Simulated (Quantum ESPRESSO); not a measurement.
# Vibrational modes of SrO

SrO in the hexagonal space group P6₃/mmc; a = 3.472 Å and c = 6.078 Å. Drawn are three of the zone-centre modes. The arrows give direction and relative size of each atom's displacement. Modes computed with LDA in Quantum ESPRESSO by linear response, at the computed lattice constants.

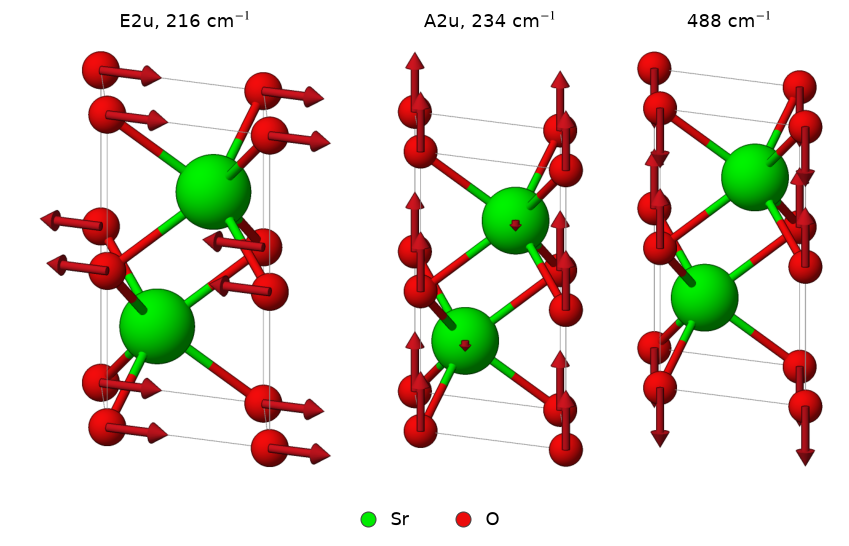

- The E2u mode at 216 cm⁻¹ is twofold, so the motion can also point elsewhere; in it the Sr atoms stay at rest and the O atoms move.
- The A2u mode at 234 cm⁻¹: O has 85 % of the kinetic energy.
- The mode at 488 cm⁻¹: only O atoms move.

SrO normally takes another structure (Fm3̄m).

Measured cost of this study's runs, whether or not they are used above (LDA, SrO, 4 atoms, k-mesh 6×6×4, cutoff 50 Ry), all on 4 MPI ranks of Arm Neoverse V2, shared host:

| program | run | wall time |
| --- | --- | --- |
| Quantum ESPRESSO's pw.x | SCF | 9.4 s |
| Quantum ESPRESSO's ph.x | phonons by linear response | 3.3 min |

Each time is that of one step. Some steps read the files of earlier runs, which need not all be listed here.

[This study's Quantum ESPRESSO runs used version 7.5.]
